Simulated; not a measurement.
# Single-point calculation of LiHf$_{4}$O$_{8}$ (charge +1)

LiHf$_{4}$O$_{8}$ (defect cell, 13 atoms in the cell, total charge +1), computed with DFT PBE, scalar-relativistic, plane waves, PAW, PAW set soft_1, no spin polarisation.

The structure derives from an entry of the Crystallography Open Database. Figures and captions count atoms from 1; the log counts them from 0 in places.

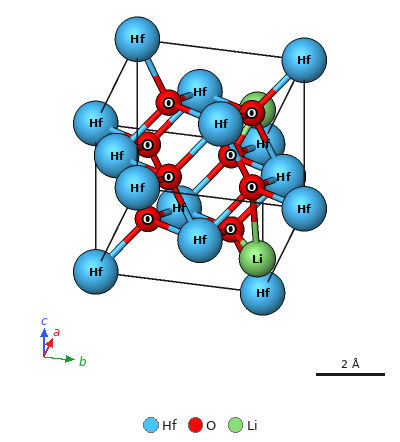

The structure as given in the input (ball-and-stick view of the cell of the calculation, seen at an oblique angle).

## The input
```yaml
crystal:
  lattice:
    - [5.0981362876, 0.0, 0.0]
    - [0.0, -5.0981362876, 0.0]
    - [0.0, 0.0, -5.0981362876]
  atoms:
    - { symbol: Hf, position: [0.0, 1.0, 1.0] }
    - { symbol: Hf, position: [0.5, 0.5, 1.0] }
    - { symbol: Hf, position: [0.5, 1.0, 0.5] }
    - { symbol: Hf, position: [0.0, 0.5, 0.5] }
    - { symbol: O, position: [0.25, 0.25, 0.25] }
    - { symbol: O, position: [0.75, 0.75, 0.25] }
    - { symbol: O, position: [0.75, 0.25, 0.75] }
    - { symbol: O, position: [0.25, 0.75, 0.75] }
    - { symbol: O, position: [0.75, 0.75, 0.75] }
    - { symbol: O, position: [0.25, 0.25, 0.75] }
    - { symbol: O, position: [0.25, 0.75, 0.25] }
    - { symbol: O, position: [0.75, 0.25, 0.25] }
    - { symbol: Li, position: [1.3750166938, 0.8749833062, 0.9999833062] }
total_charge: 1
basis:
  ecutwfc: 420
kpoints:
  mp_grid: { grid: [4, 4, 4] }
hamiltonian:
  xc: pbe
  pseudopotentials: { kind: paw, paw: { folder: soft_1 } }
scf:
  occupations: { method: gaussian, width: 0.05 }
output:
  forces: true
  stress: true
  eigenvalues: true
  write_density: true
  write_potential: true
  elf: true
  volumetric_format: npy
```

Run on 4 threads of AMD EPYC (Zen 3), 32 GiB of memory available, shared host.

Run as:
```bash
dft run input.yaml --threads 4 --pin off --max-ram 8192MiB --backend cpu --events-out ev --progress --plain --runs-dir out
```

## What the program printed
```
Warning: at least one further symmetry operation maps every atom of the structure, as the run holds it, onto an atom to within 3.08e-5 (fractional), and is not used: no operation is sought that the atoms, as the run holds them, miss by more than 2.00e-5, twice crystal.symmetry.tolerance (1.0e-5). The run uses 1 unitary operations. The run imposes no operation that its atoms and lattice do not hold. Figures that only the operations left out would make equal are not made equal, and some can differ by far more than the structure misses those operations by: interpolated phonon frequencies and what the tetrahedron methods give by atom among them (crystal.symmetry.tolerance lists what is known). If the more symmetric structure is meant (of a frozen-density pass: in the run whose state it reads), write the positions to more decimals or symmetrise them. If the atoms are displaced on purpose, the operation is rightly left out
Engine: dft, x86_64-unknown-linux-gnu
Pseudopotentials: kind: paw
Pseudopotential: Hf, paw, valence charge 26, recommended cutoff 420 eV (normal), [file]
Pseudopotential: O, paw, valence charge 6, recommended cutoff 420 eV (normal), [file]
Pseudopotential: Li, paw, valence charge 3, recommended cutoff 420 eV (normal), [file]
Functional definition: PBE
  parameter kappa = 0.804
  parameter beta = 0.06672455060314922
  exchange = pbe_x(kappa = kappa, mu = beta*pi^2/3)
  correlation = pbe_c(beta = beta)
Crystal: 13 atoms, lattice volume = 132.506 Å³
Basis set: ecut = 420 eV, 2553 PW (Γ), exchange–correlation on 72×72×72 points (8 copies of the dense FFT grid, shifted against one another)
Bands: 93, of which v1, the nominal top of the filled ones, is band 77 counted from 1 (76 counted from 0)
Symmetry: 1 space group operations
Space group: P1 (ITA 1), of the structure as read, at distance tolerance 5.1e-5 Å
k-points: 36 of 64 (time reversal used)
Non-local potential: Hf, projectors of the file, l = 0: 3, l = 1: 2, l = 2: 2, l = 3: 3
Non-local potential: O, projectors of the file, l = 0: 2, l = 1: 2, l = 2: 1
Non-local potential: Li, projectors of the file, l = 0: 3, l = 1: 2, l = 2: 1
PAW form: soft (Blöchl's): semilocal exchange-correlation on the pseudo side does not see the compensation charge
PAW one-centre angular grid: Hf, 590 points (default); XC on 64 Gauss nodes
PAW one-centre angular grid: O, 110 points (default); XC on 64 Gauss nodes
PAW one-centre angular grid: Li, 110 points (default); XC on 96 Gauss nodes
Initial density: superposition of atomic densities (chi_scale 0.1, normalization cell, long waves kept (reshape's long-wave potential 0.01 eV rms))
Initial wavefunctions: pseudopotential atomic-orbital guess
Functional: x = pbe(κ = 0.804, μ = 0.2195149727645171), c = pbe(β = 0.06672455060314922)
SCF iter   1: F=—  HF=-67675.362648 eV  |F-HF|=—  |Δ(HF+E_count)|=         —  Δρ=1.34e-1  dr2=2.35e1  ethr=3.10e-3  ⟨swp⟩=6.0  Hψ=11113  notcnv=0  defer=66
preconditioner: auto → Resta (q_TF=auto, 2.798 Å⁻¹)  ε∞=4.8  [insulator: Δε(μ)=0.951 eV  Ē_g=19.828 eV  σ=0.050 eV  W_gap=1.00  n_scr=56 (ndim 8)  ℏωp=38.7 eV  f_vac=0.001  D(μ)=0.00/eV (n_scr^D=0)  ε∞_Penn≈4.8]
SCF iter   2: F=—  HF=-67668.647846 eV  |F-HF|=—  |Δ(HF+E_count)|=    6.71e0  Δρ=5.89e-2  dr2=4.51e0  ethr=3.10e-3  ⟨swp⟩=3.0  Hψ=7194  notcnv=0  defer=291
SCF iter   3: F=—  HF=-67666.987133 eV  |F-HF|=—  |Δ(HF+E_count)|=    1.66e0  Δρ=3.01e-2  dr2=1.28e0  ethr=2.93e-3  ⟨swp⟩=2.0  Hψ=5806  notcnv=0  defer=291
SCF iter   4: F=—  HF=-67666.715916 eV  |F-HF|=—  |Δ(HF+E_count)|=   2.71e-1  Δρ=1.14e-2  dr2=1.29e-1  ethr=8.33e-4  ⟨swp⟩=3.0  Hψ=6647  notcnv=0  defer=291
SCF iter   5: F=—  HF=-67666.802043 eV  |F-HF|=—  |Δ(HF+E_count)|=   8.61e-2  Δρ=5.92e-3  dr2=4.39e-2  ethr=8.38e-5  ⟨swp⟩=2.0  Hψ=6034  notcnv=0  defer=291
SCF iter   6: F=—  HF=-67666.785718 eV  |F-HF|=—  |Δ(HF+E_count)|=   1.63e-2  Δρ=1.39e-3  dr2=2.54e-3  ethr=2.85e-5  ⟨swp⟩=2.0  Hψ=6341  notcnv=0  defer=291
SCF iter   7: F=—  HF=-67666.789325 eV  |F-HF|=—  |Δ(HF+E_count)|=   3.61e-3  Δρ=7.63e-4  dr2=8.81e-4  ethr=1.65e-6  ⟨swp⟩=2.0  Hψ=5829  notcnv=0  defer=291
SCF iter   8: F=—  HF=-67666.790944 eV  |F-HF|=—  |Δ(HF+E_count)|=   1.62e-3  Δρ=6.32e-4  dr2=4.02e-4  ethr=5.72e-7  ⟨swp⟩=2.0  Hψ=5832  notcnv=0  defer=291
SCF iter   9: F=—  HF=-67666.790919 eV  |F-HF|=—  |Δ(HF+E_count)|=   2.42e-5  Δρ=1.29e-4  dr2=1.88e-5  ethr=2.61e-7  ⟨swp⟩=2.0  Hψ=5760  notcnv=0  defer=291
SCF iter  10: F=—  HF=-67666.790142 eV  |F-HF|=—  |Δ(HF+E_count)|=   7.77e-4  Δρ=6.26e-5  dr2=4.40e-6  ethr=1.22e-8  ⟨swp⟩=2.0  Hψ=5888  notcnv=0  defer=291
SCF iter  11: F=—  HF=-67666.790146 eV  |F-HF|=—  |Δ(HF+E_count)|=   3.79e-6  Δρ=2.15e-5  dr2=4.26e-7  ethr=2.86e-9  ⟨swp⟩=2.1  Hψ=5762  notcnv=0  defer=291
SCF iter  12: F=-67666.790147 eV  HF=-67666.790147 eV  |F-HF|=2.71e-8  |Δ(HF+E_count)|=   9.38e-7  Δρ=9.21e-6  dr2=9.61e-8  ethr=6.49e-11  ⟨swp⟩=18.8  Hψ=34480  notcnv=0
SCF 1 converged in 12 iterations: F = -67666.790147 eV  dr2 = 9.61e-8
  Residual-converged pass: ⟨swp⟩=1.0  Hψ=3493  notcnv=0  max |occ|·‖R‖ = 7.0e-9 eV (tolerance 1.0e-8 eV)  dr2=9.61e-8  dr2_onsite=1.87e-8  max |Δocc| = 0.0e0
  greatest PAW one-centre occupation: 1.001 electrons in one spin orbital (limit 2), on the Li atom at site 12 (counted from 0), in its partial waves of l = 0
```

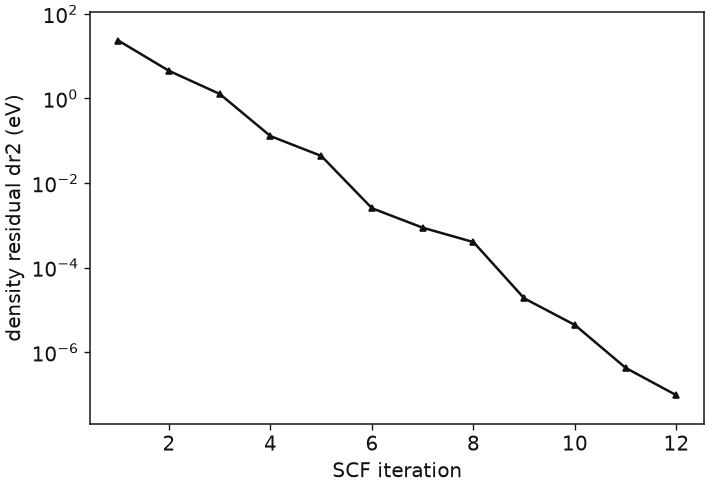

Convergence of the self-consistent field: density residual dr2 against the SCF iteration. The residual falls at every step.

```
SCF converged after 12 iterations
Free energy (F): -67666.790147 eV
Harris-Foulkes:  -67666.790147 eV  (|F-HF|=2.71e-8)
Internal energy: -67666.790147 eV  (E = F + TS)
E sigma→0 (E₀):  -67666.790147 eV
Fermi energy:    16.393847 eV
--- Per-component energies (eV) ---
  E_band       = -23.049514
  E_kinetic    = 2978.670189
  E_local      = -27935.237538  (includes V_loc(G=0)·N_el)
  E_nonlocal   = 654.220284
  E_hartree    = 13319.286909
  E_xc         = -1641.038110
  E_vxc        = -1753.524880  (∫ρ·V_xc dr)
  E_paw        = -32120.532514  (= ΣΔE_a)
  E_vpaw       = -605.763294  (= ΣTr[D̂ρ^β])
  E_aug_tail   = 0.007489  (compensation charges beyond the density's cutoff)
  E_ewald      = -22922.166856
  E_smearing   = -0.000000  (= −TS)
  E_closure    = 0.000000  (closes the sum)
  E_deformation_potential = 24.421069  (in the stress; not in F)
  Σ components = -67666.790147   (vs F -67666.790147, Δ=0.00e0)
--- Forces (eV/Å), atoms counted from 1 ---
  atom   1  Hf    -5.79081554    -2.50805828    -0.00036287
  atom   2  Hf     2.50851445     5.79358414    -0.00036292
  atom   3  Hf     1.14951576    -1.14976655     0.00053267
  atom   4  Hf    -0.76291549     0.76305308     0.00013158
  atom   5  O      0.25978890     0.42466389     0.39482146
  atom   6  O     -0.42485983    -0.25979210     0.39491940
  atom   7  O     -0.13140178     0.13133702    -0.18424342
  atom   8  O     -0.84926784     0.84899914     1.41107742
  atom   9  O     -0.42496720    -0.25985267    -0.39497669
  atom  10  O      0.25984946     0.42477122    -0.39487877
  atom  11  O     -0.84811952     0.84785113    -1.40910172
  atom  12  O     -0.13139657     0.13133178     0.18425476
  atom  13  Li     5.18612683    -5.18817350    -0.00181037
  max |Σ_I F_I| component: 5.17e-5 eV/Å
--- Stress (GPa, compression-positive) ---
       19.879776       4.738379      -0.001005
        4.738379      19.883683       0.001005
       -0.001005       0.001005      15.418103
  P = ⅓ Tr σ = 18.3939 GPa (183.939 kbar)
--- Band table (eV; the first three rows and the last of 36) ---
  k-point 0: bands = ["-46.2507", "-46.2387", "-46.0554", "-46.0187", "-31.0560", "-15.2233", "-15.2120", "-15.0823", "-14.9369", "-14.8197", "-14.7978", "-14.7253", "-14.7021", "-14.7012", "-14.6159", "-14.5786", "-14.5697", "-3.7757", "-2.6666", "-2.2823", "-2.0042", "-1.6585", "-1.5972", "-1.5843", "-0.9425", "3.8671", "3.8686", "3.8863", "3.8864", "3.8871", "3.8875", "3.9245", "3.9262", "3.9365", "3.9533", "3.9697", "3.9725", "3.9729", "3.9886", "4.0835", "4.0838", "4.0921", "4.0952", "4.0955", "4.0965", "4.1043", "4.1255", "4.1326", "4.1390", "4.1436", "4.1546", "4.1547", "4.2767", "8.4256", "8.5171", "8.6346", "9.4224", "9.5059", "9.5260", "11.2392", "11.3084", "11.4384", "11.4940", "11.5132", "11.5748", "12.7304", "13.2164", "13.2994", "13.3095", "13.3234", "13.4288", "14.3103", "14.3144", "14.3439", "14.7987", "14.9394", "14.9613", "17.8264", "18.3840", "18.7566", "18.8515", "18.8861", "20.0784", "20.3093", "20.4930", "20.7025", "21.3412", "21.3567", "21.4440", "22.6796", "22.8914", "22.9167", "22.9186"]
  k-point 1: bands = ["-46.2505", "-46.2387", "-46.0555", "-46.0188", "-31.0562", "-15.1994", "-15.1938", "-15.0239", "-14.9149", "-14.8164", "-14.7988", "-14.7490", "-14.7406", "-14.7166", "-14.6687", "-14.5866", "-14.5738", "-3.5446", "-2.6864", "-2.2084", "-1.9510", "-1.8216", "-1.7064", "-1.5838", "-1.1047", "3.8676", "3.8694", "3.8825", "3.8872", "3.8872", "3.8880", "3.9250", "3.9262", "3.9370", "3.9515", "3.9701", "3.9731", "3.9739", "3.9973", "4.0822", "4.0831", "4.0877", "4.0928", "4.0950", "4.0960", "4.1024", "4.1175", "4.1315", "4.1380", "4.1422", "4.1532", "4.1537", "4.2323", "8.7550", "8.8471", "9.1730", "9.6388", "9.6716", "10.0979", "10.8001", "10.9131", "10.9915", "11.0227", "11.6915", "11.7728", "12.2825", "13.1127", "13.2295", "13.2455", "13.3222", "13.7206", "13.7281", "13.9010", "14.3296", "14.3478", "14.7832", "14.8521", "18.0398", "18.7404", "19.1367", "19.1926", "19.2133", "19.9183", "20.2913", "20.3472", "21.4044", "21.4883", "21.5384", "22.1941", "22.5038", "22.5304", "22.7515", "23.0435"]
  k-point 2: bands = ["-46.2503", "-46.2387", "-46.0557", "-46.0188", "-31.0564", "-15.1749", "-15.1720", "-14.9158", "-14.8699", "-14.8181", "-14.8150", "-14.8041", "-14.7992", "-14.7689", "-14.6890", "-14.5952", "-14.5780", "-3.0914", "-2.9144", "-2.1171", "-2.0820", "-1.8350", "-1.8170", "-1.4364", "-1.4053", "3.8680", "3.8702", "3.8787", "3.8873", "3.8881", "3.8885", "3.9256", "3.9262", "3.9375", "3.9494", "3.9704", "3.9738", "3.9749", "4.0102", "4.0810", "4.0820", "4.0825", "4.0904", "4.0945", "4.0956", "4.0988", "4.1126", "4.1304", "4.1371", "4.1410", "4.1518", "4.1527", "4.1896", "9.2549", "9.5352", "9.7814", "9.8127", "10.3149", "10.3177", "10.3222", "10.3633", "10.6759", "10.9959", "11.5747", "11.6635", "12.3707", "12.4251", "12.4359", "12.4480", "13.2848", "13.3584", "14.1413", "14.1756", "14.1896", "14.2451", "14.7084", "14.7675", "18.2551", "19.1753", "19.4263", "19.6277", "19.6933", "19.8594", "19.9247", "20.1142", "21.7308", "21.8652", "21.8974", "21.9868", "22.3406", "22.8210", "23.1201", "23.2069"]
  k-point 35: bands = ["-46.2459", "-46.2430", "-46.0551", "-46.0193", "-31.0576", "-15.2583", "-15.0752", "-15.0581", "-15.0178", "-15.0034", "-14.7234", "-14.7233", "-14.6673", "-14.6619", "-14.6314", "-14.5830", "-14.5647", "-3.0317", "-2.8244", "-2.5252", "-2.4860", "-1.5365", "-1.5241", "-1.5088", "-1.4961", "3.8575", "3.8714", "3.8831", "3.8834", "3.8928", "3.9013", "3.9255", "3.9314", "3.9406", "3.9523", "3.9642", "3.9671", "3.9784", "3.9844", "4.0848", "4.0869", "4.0877", "4.0952", "4.0963", "4.1005", "4.1049", "4.1319", "4.1333", "4.1373", "4.1440", "4.1539", "4.1557", "4.1685", "10.0459", "10.3184", "10.4611", "10.4889", "10.6094", "10.6319", "10.7043", "10.7554", "11.5142", "11.5581", "11.7456", "11.8447", "12.2644", "12.3177", "12.3490", "12.3590", "12.9208", "12.9551", "13.0333", "13.0951", "13.1180", "13.1544", "13.1897", "13.2049", "18.2961", "19.2565", "19.3094", "19.5066", "19.5854", "19.6386", "19.6903", "19.6945", "21.6237", "21.6797", "21.7282", "21.8863", "22.9105", "23.9321", "23.9826", "24.0752"]
```

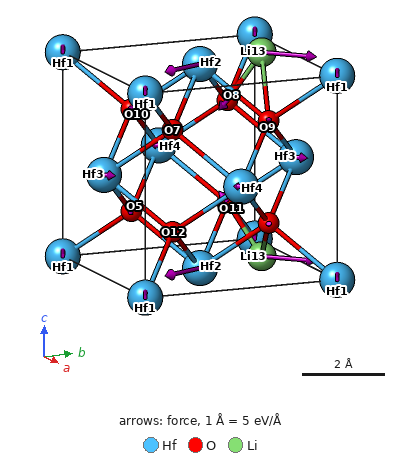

Forces on the atoms as pink arrows (ball-and-stick view of the cell of the calculation, seen slightly off an axis; atoms are numbered from 1 in the order of the input); the smallest are left out. The largest act on Li13 (7.34 eV/Å); Hf1, Hf2 (6.31 eV/Å). The geometry is not a stationary point of this energy.

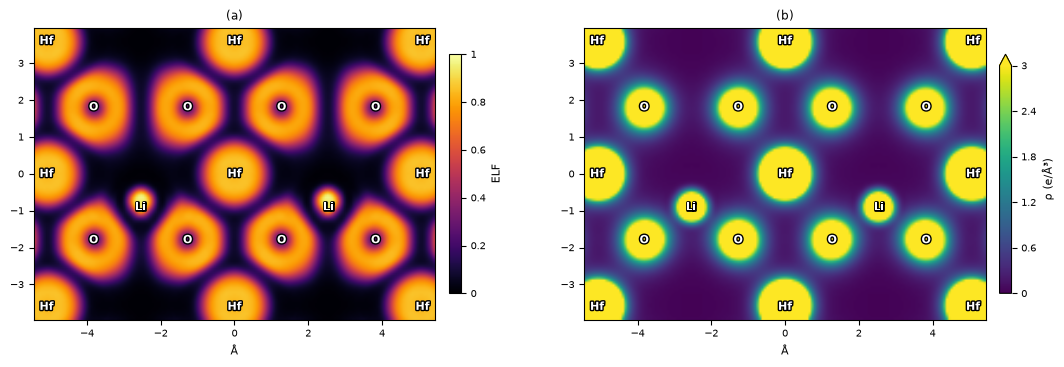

(a) ELF; (b) valence electron density on the (11̄0) plane of the calculation cell. Li–O (1.56 Å): ρ is about 0.97 e/Å³ halfway; the ELF is about 0.65 at the midpoint. Hf–O (2.21 Å): ρ at the midpoint is about 0.53 e/Å³; the ELF peaks at about 0.85 in the valence shell of O, 0.6 Å from its nucleus, and drops to about 0.15 between the two atoms. Away from the nuclei the density in this plane falls to 0.02 e/Å³ at its lowest. The strong features right at Hf and Li lie inside the PAW spheres (semicore, d or f shells) and say nothing about bonding. The fields are those of the smooth PAW valence density.

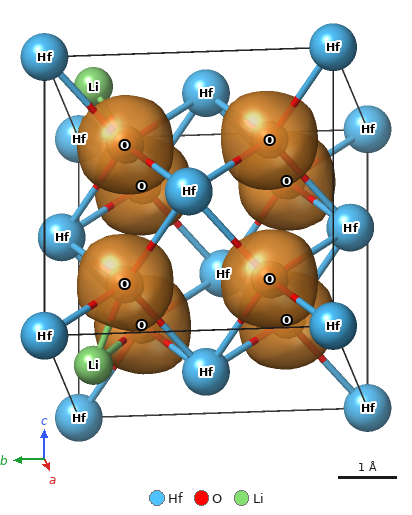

Isosurface of the electron localisation function at 0.65 (orange), seen at an oblique angle. Core shells and regions of very low density are left out. Sticks mark near contacts. The outline is the calculation cell. Values along the shortest contacts: Li–O (1.56 Å): the ELF is about 0.65 at the midpoint. Hf–O (2.21 Å): the ELF peaks at about 0.85 in the valence shell of O, 0.6 Å from its nucleus, and drops to about 0.15 between the two atoms.

## Results in brief

- outcome: converged
- electrons treated: 154
- free energy: −67666.7901 eV
- Fermi energy: 16.394 eV
- gap on the k-point mesh: 2.87 eV
- pressure: 18.39 GPa
- largest force (length of the vector): 7.336 eV/Å
- wall time: 16 s (CPU time 61 s)
- peak memory: 0.77 GiB

## Remarks

Spin–orbit coupling is left out, which matters for Hf.
